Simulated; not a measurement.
Input file:

```
crystal:
  lattice:
    - [2.9624960684, 0.0, 0.0]
    - [0.0, 2.9624960684, 0.0]
    - [0.0, 0.0, 2.9624960684]
  atoms:
    - { symbol: Ta, position: [0.5, 0.5, 0.5] }
    - { symbol: Ru, position: [0.0, 0.0, 0.0] }
basis:
  ecutwfc: 420
kpoints:
  mp_grid: { grid: [16, 16, 16] }
hamiltonian:
  xc: pbesol
  pseudopotentials: { kind: paw }
scf:
  occupations: { method: gaussian, width: 0.15 }
output:
  forces: true
  stress: true
  eigenvalues: true
  write_density: true
  write_potential: true
  elf: true
  volumetric_format: npy
```

Command:

```sh
dft run input.yaml --threads 1 --pin off --max-ram 2048MiB --backend cpu --events-out ev --progress --plain --runs-dir out
```

Below, planes, directions and counts refer to the conventional cell (a = 2.96 Å, b = 2.96 Å, c = 2.96 Å, α = 90.00°, β = 90.00°, γ = 90.00°).

Space group Pm-3m; computed pressure about 69 GPa in this cell; computed without spin polarisation.

Method: DFT PBEsol, scalar-relativistic, plane waves, PAW.

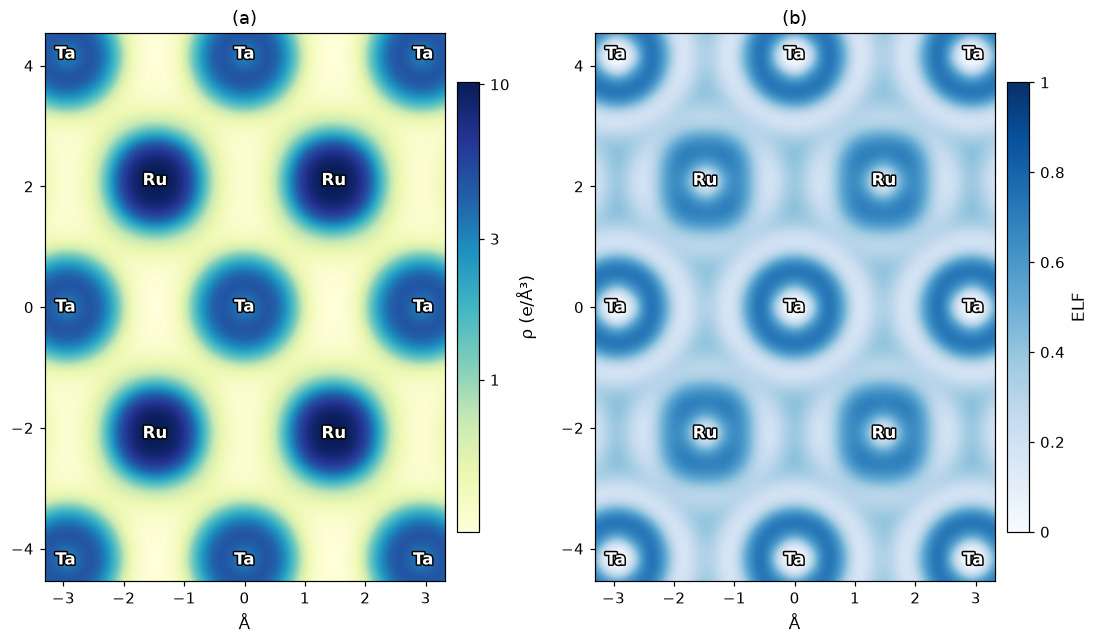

TaRu. (a) valence charge density (pseudo); (b) electron localisation function on the (11̄0) plane of the conventional cell.

The density is the valence pseudo-density of a PAW calculation; it isn't the true density close to the nuclei.

### What does the map show?

Atoms in the plane: Ta and Ru.
Ta–Ru (2.57 Å): the density is about 0.48 e/Å³ at the midpoint; the ELF is about 0.25 at the midpoint (no shared electron pair shows on this line).
Between the atoms the lowest density in this plane is 0.31 e/Å³.
The features right at Ta and Ru lie inside the PAW spheres, where the map follows smoothed inner orbitals and isn't to be read closely.

### Does the calculation give a band gap?

It is metallic or semimetallic at this level of theory: no gap opens.

Run time: the PBEsol single point behind this (2 atoms in its input) took 8.9 s of wall time on one thread of Arm Neoverse N1, with a peak memory of 0.35 GiB. The host was shared, so the time is rough. The program was a development build.
